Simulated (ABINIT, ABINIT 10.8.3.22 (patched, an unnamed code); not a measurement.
# A GW chain in ABINIT: NaMgF3 (Pm-3m)

How does a plane-wave GW calculation on NaMgF3 (Pm-3m) run from the first input to the gap?

Program: ABINIT 10.8.3.22 (patched build). Level of theory: LDA and many-body steps on it, plane waves. Results are calculated unless marked as measured.

### 1. The structure

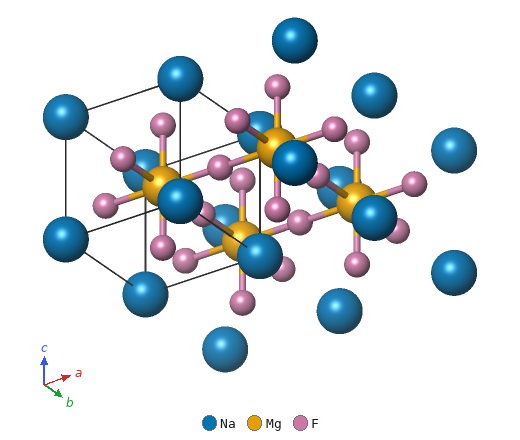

The cell as given, from a free direction (sodium blue, magnesium orange, fluorine pink). 2×2×1 cells are drawn. Some periodic images of atoms are drawn too.

The cell and positions are those that the Materials Project relaxed with its own functionals (PBE, PBE+U or r2SCAN), kept fixed.

### 2. Ground state

This step: ABINIT 10.8.3.22 (patched build); DFT, LDA, plane waves, norm-conserving pseudopotentials.

The ground-state density comes first.

File run.abi:

```
acell 3*1.0 Angstrom
rprim 
  3.950839000000 0.000000000000 0.000000000000
  0.000000000000 3.950839000000 0.000000000000
  0.000000000000 0.000000000000 3.950839000000
ntypat 3
znucl 11 12 9
natom 5
typat 1 2 3 3 3
xred 
  0.000000000000 0.000000000000 0.000000000000
  0.500000000000 0.500000000000 0.500000000000
  0.500000000000 0.500000000000 0.000000000000
  0.500000000000 0.000000000000 0.500000000000
  0.000000000000 0.500000000000 0.500000000000
pp_dirpath "pseudos"
pseudos "Na.upf, Mg.upf, F.upf"
ecut 38
ngkpt 6 6 6
nshiftk 1
shiftk 0 0 0
kptopt 1
chksymbreak 0
nband 26
occopt 1
tolvrs 1e-10
nstep 60
prtwf 0
optforces 0
optstress 0
indata_prefix "in"
outdata_prefix "out"
tmpdata_prefix "tmp"
```

Launch:

```
$ abinit run.abi > log
```

Numbers of over 12 decimals in the logs are rounded to 6 here.

What it wrote:

```text
.Version 10.8.3.22 of ABINIT. v10.8.2 released Aug 2026.

 Symmetries : space group Pm -3 m (#221); Bravais cP (primitive cubic)
================================================================================
 Values of the parameters that define the memory need of the present run
     intxc =       0    ionmov =       0      iscf =       7    lmnmax =       5
     lnmax =       5     mgfft =      45  mpssoang =       3    mqgrid =    3001
     natom =       5  nloc_mem =       1    nspden =       1   nspinor =       1
    nsppol =       1      nsym =      48    n1xccc =    2501    ntypat =       3
    occopt =       1   xclevel =       1
-    mband =          26        mffmem =           1         mkmem =          20
       mpw =        4677          nfft =       91125          nkpt =          20
================================================================================
  Rough estimation (10% accuracy) of disk space for files :
================================================================================

--------------------------------------------------------------------------------
------------- Echo of variables that govern the present computation ------------
--------------------------------------------------------------------------------
 -outvars: echo values of preprocessed input variables --------
            acell      1.8897261259E+00  1.8897261259E+00  1.8897261259E+00 Bohr

      chksymbreak           0
             ecut      3.80000000E+01 Hartree
-          fftalg         112

              ixc       -1012
              kpt      0.00000000E+00  0.00000000E+00  0.00000000E+00
                       1.66666667E-01  0.00000000E+00  0.00000000E+00
                       3.33333333E-01  0.00000000E+00  0.00000000E+00
                       5.00000000E-01  0.00000000E+00  0.00000000E+00
                       1.66666667E-01  1.66666667E-01  0.00000000E+00
                       3.33333333E-01  1.66666667E-01  0.00000000E+00
                       5.00000000E-01  1.66666667E-01  0.00000000E+00
                       3.33333333E-01  3.33333333E-01  0.00000000E+00
                       5.00000000E-01  3.33333333E-01  0.00000000E+00
   [... 9 further rows ...]
                       5.00000000E-01  5.00000000E-01  3.33333333E-01
                       5.00000000E-01  5.00000000E-01  5.00000000E-01
         kptrlatt        6    0    0      0    6    0      0    0    6
          kptrlen      4.47960221E+01
P           mkmem          20
            natom           5
            nband          26
            ngfft          45      45      45
             nkpt          20
            nstep          60
             nsym          48
           ntypat           3
              occ      2.000000  2.000000  2.000000  2.000000  2.000000  2.000000
                       2.000000  2.000000  2.000000  2.000000  2.000000  2.000000
                       2.000000  2.000000  2.000000  2.000000  2.000000  2.000000
                       2.000000  2.000000  0.000000  0.000000  0.000000  0.000000
                       0.000000  0.000000
        optforces           0
        optstress           0
            prtwf           0
            rprim      3.9508390000E+00  0.0000000000E+00  0.0000000000E+00
[...]
spgroup         221

           tolvrs      1.00000000E-10

             xred      0.0000000000E+00  0.0000000000E+00  0.0000000000E+00
[...]
znucl       11.00000   12.00000    9.00000

================================================================================

 chkinp: Checking input parameters for consistency.

================================================================================
== DATASET  1 ==================================================================
-   mpi_nproc: 1, omp_nthreads: -1 (-1 if OMP is not activated)

--- !DatasetInfo
iteration_state: {dtset: 1, }
dimensions: {natom: 5, nkpt: 20, mband: 26, nsppol: 1, nspinor: 1, nspden: 1, mpw: 4677, }
cutoff_energies: {ecut:  38.0, pawecutdg:  -1.0, }
electrons: {nelect:   4.00000000E+01, charge:   0.00000000E+00, occopt:   1.00000000E+00, tsmear:   1.00000000E-02, }

 Real(R)+Recip(G) space primitive vectors, cartesian coordinates (Bohr,Bohr^-1):
 R(1)=  7.4660037  0.0000000  0.0000000  G(1)=  0.1339405  0.0000000  0.0000000
 R(2)=  0.0000000  7.4660037  0.0000000  G(2)=  0.0000000  0.1339405  0.0000000
 R(3)=  0.0000000  0.0000000  7.4660037  G(3)=  0.0000000  0.0000000  0.1339405
 Unit cell volume ucvol=  4.1616409E+02 bohr^3
 Angles (23,13,12)=  9.00000000E+01  9.00000000E+01  9.00000000E+01 degrees

 getcut: wavevector=  0.0000  0.0000  0.0000  ngfft=  45  45  45
         ecut(hartree)=     38.000   => boxcut(ratio)=   2.12377

--- Pseudopotential description ------------------------------------------------
- Na Generated using ONCVPSP code by D. R. Hamann
- 11.00000   9.00000  180309                  znucl, zion, pspdat
12 -1012 1 -1 1968                            pspcod,pspxc,lmax,lloc,mmax
     nproj     2     2     0
  pspatm : epsatm=    9.37365322
         --- l  ekb(1:nproj) -->
[...]
pspatm: atomic psp has been read  and splines computed

- Mg Generated using ONCVPSP code by D. R. Hamann
- 12.00000  10.00000  180309                  znucl, zion, pspdat
12 -1012 1 -1 1510                            pspcod,pspxc,lmax,lloc,mmax
     nproj     2     2     0
  pspatm : epsatm=    9.23542517
         --- l  ekb(1:nproj) -->
[...]
pspatm: atomic psp has been read  and splines computed

- F Generated using ONCVPSP code by D. R. Hamann
-  9.00000   7.00000  201202                  znucl, zion, pspdat
12 -1012 2 -1 824                             pspcod,pspxc,lmax,lloc,mmax
     nproj     2     2     1
  pspatm : epsatm=    4.94580260
         --- l  ekb(1:nproj) -->
[...]
2   -2.364936
 pspatm: atomic psp has been read  and splines computed

   1.33785945E+03                                ecore*ucvol(ha*bohr**3)
--------------------------------------------------------------------------------

_setup2: Arith. and geom. avg. npw (full set) are    4656.079    4656.059

================================================================================

--- !BeginCycle
iteration_state: {dtset: 1, }
solver: {iscf: 7, nstep: 60, nline: 4, wfoptalg: 0, }
tolerances: {tolvrs: 1.00E-10, }

     iter   Etot(hartree)      deltaE(h)  residm     vres2
 ETOT  1  -178.75749606091    -1.788E+02 1.205E-01 4.534E+02
 ETOT  2  -178.82682026037    -6.932E-02 3.355E-03 2.998E+02
 ETOT  3  -178.95495195598    -1.281E-01 4.937E-03 1.685E+01
 ETOT  4  -178.95813791783    -3.186E-03 1.680E-03 3.370E-01
 ETOT  5  -178.95818210215    -4.418E-05 5.194E-04 9.594E-02
 ETOT  6  -178.95819711814    -1.502E-05 2.495E-04 1.387E-03
 ETOT  7  -178.95819735447    -2.363E-07 7.278E-05 1.098E-04
 ETOT  8  -178.95819737489    -2.042E-08 7.889E-05 4.346E-06
 ETOT  9  -178.95819737552    -6.261E-10 5.026E-05 2.638E-07
 ETOT 10  -178.95819737557    -4.843E-11 5.629E-05 5.967E-10
 ETOT 11  -178.95819737557    -8.953E-12 3.619E-05 1.108E-11

 At SCF step   11       vres2   =  1.11E-11 < tolvrs=  1.00E-10 =>converged.

--- !ResultsGS
iteration_state: {dtset: 1, }
comment   : Summary of ground state results
lattice_vectors:
- [  7.4660037,   0.0000000,   0.0000000, ]
- [  0.0000000,   7.4660037,   0.0000000, ]
- [  0.0000000,   0.0000000,   7.4660037, ]
lattice_lengths: [   7.46600,    7.46600,    7.46600, ]
lattice_angles: [ 90.000,  90.000,  90.000, ] # degrees, (23, 13, 12)
lattice_volume:   4.1616409E+02
convergence: {deltae: -8.953E-12, res2:  1.108E-11, residm:  3.619E-05, diffor:  0.000E+00, }
etotal    :  -1.78958197E+02
entropy   :   0.00000000E+00
fermie    :  -4.11580900E-02
cartesian_stress_tensor: null
pressure_GPa: null
xred      :
- [  0.0000E+00,   0.0000E+00,   0.0000E+00, Na]
- [  5.0000E-01,   5.0000E-01,   5.0000E-01, Mg]
- [  5.0000E-01,   5.0000E-01,   0.0000E+00,  F]
- [  5.0000E-01,   0.0000E+00,   5.0000E-01,  F]
- [  0.0000E+00,   5.0000E-01,   5.0000E-01,  F]
cartesian_forces: null
force_length_stats: {min: null, max: null, mean: null, }

 Integrated electronic density in atomic spheres:
 ------------------------------------------------
 Atom  Sphere_radius  Integrated_density
[...]
================================================================================

 ----iterations are completed or convergence reached----

 Mean square residual over all n,k,spin=   11.681E-08; max=  36.187E-06
 reduced coordinates (array xred) for    5 atoms
       0.000000000000      0.000000000000      0.000000000000
       0.500000000000      0.500000000000      0.500000000000
       0.500000000000      0.500000000000      0.000000000000
       0.500000000000      0.000000000000      0.500000000000
       0.000000000000      0.500000000000      0.500000000000
 rms dE/dt=  0.0000E+00; max dE/dt=  0.0000E+00; dE/dt below (all hartree)
    1       0.000000000000      0.000000000000      0.000000000000
    2       0.000000000000      0.000000000000      0.000000000000
    3       0.000000000000      0.000000000000      0.000000000000
    4       0.000000000000      0.000000000000      0.000000000000
    5       0.000000000000      0.000000000000      0.000000000000

 cartesian coordinates (angstrom) at end:
    1      0.000000     0.000000     0.000000
    2      1.975420     1.975420     1.975420
    3      1.975420     1.975420     0.000000
    4      1.975420     0.000000     1.975420
    5      0.000000     1.975420     1.975420
 length scales=  1.889726125908  1.889726125908  1.889726125908 bohr
              =  1.000000000000  1.000000000000  1.000000000000 angstroms
 prteigrs : about to open file out_EIG
 Fermi (or HOMO) energy (hartree) =  -0.04116   Average Vxc (hartree)=  -0.36670
 Eigenvalues (hartree) for nkpt=  20  k points:
 kpt#   1, nband= 26, wtk=  0.00463, kpt=  0.0000  0.0000  0.0000 (reduced coord)
  -2.60645   -1.78935   -1.41006   -1.41006   -1.41006   -0.77811   -0.77811   -0.77811
  -0.76984   -0.74049   -0.74049   -0.13970   -0.13970   -0.13970   -0.06484   -0.06484
  -0.06484   -0.05793   -0.05793   -0.05793    0.16649    0.43276    0.44281    0.44281
   0.50981    0.50981
 prteigrs : prtvol=0 or 1, do not print more k-points.

--- !EnergyTerms
iteration_state     : {dtset: 1, }
comment             : Components of total free energy in Hartree
kinetic             :  1.10207775989165E+02
hartree             :  5.99384425451806E+01
xc                  : -3.07030106433699E+01
Ewald energy        : -1.00905929746381E+02
psp_core            :  3.21474027495280E+00
local_psp           : -1.79452070091710E+02
non_local_psp       : -4.12581457034120E+01
total_energy        : -1.78958197375574E+02
total_energy_eV     : -4.86970063067125E+03
band_energy         : -2.80969508185148E+01

== END DATASET(S) ==============================================================
================================================================================

 -outvars: echo values of variables after computation  --------
           etotal     -1.7895819738E+02
            nband          26
             nkpt          20
          spgroup         221
 [... the other variables as echoed above ...]

 Calculation completed.
```

Run time: 69 s. Hardware: 1 MPI rank of Arm Neoverse V2, shared host; peak memory 0.11 GiB.

This step gave:

* total energy: -4869.7006 eV
* gap: 5.650 eV
* k of the valence top: 0.5, 0.5, 0.5
* k of the conduction bottom: 0, 0, 0
* least direct gap: 6.107 eV

The gap is indirect, with the least direct gap 0.46 eV higher.

(Continued in part 2 of 3.)

[Paths, hosts, dates, memory and timing lines, banners, echoed tables and standing remarks are left out of the program output.]

[Logs are printed without paths, hosts, clocks, repeated set-up lines and the standing remarks that a program may print on its own settings, such as how far it seeks lower states.]

[Runs of the session that timed out or met a known fault of the program may be left out.]

[Hosts, paths, dates, database ids (printed as entryN), source tags and the programs' standing remarks are cut or masked in the printed files.]

[G0W0 gaps are taken among the corrected bands and points alone; a level outside them can change the order at an edge.]

[Where the unnamed code stands beside ABINIT at settings called matched, ABINIT's density can come from a denser mesh and the files from another edition; pairs whose starting gaps differed by over 0.03 eV were left out, so agreement reads better than it is.]
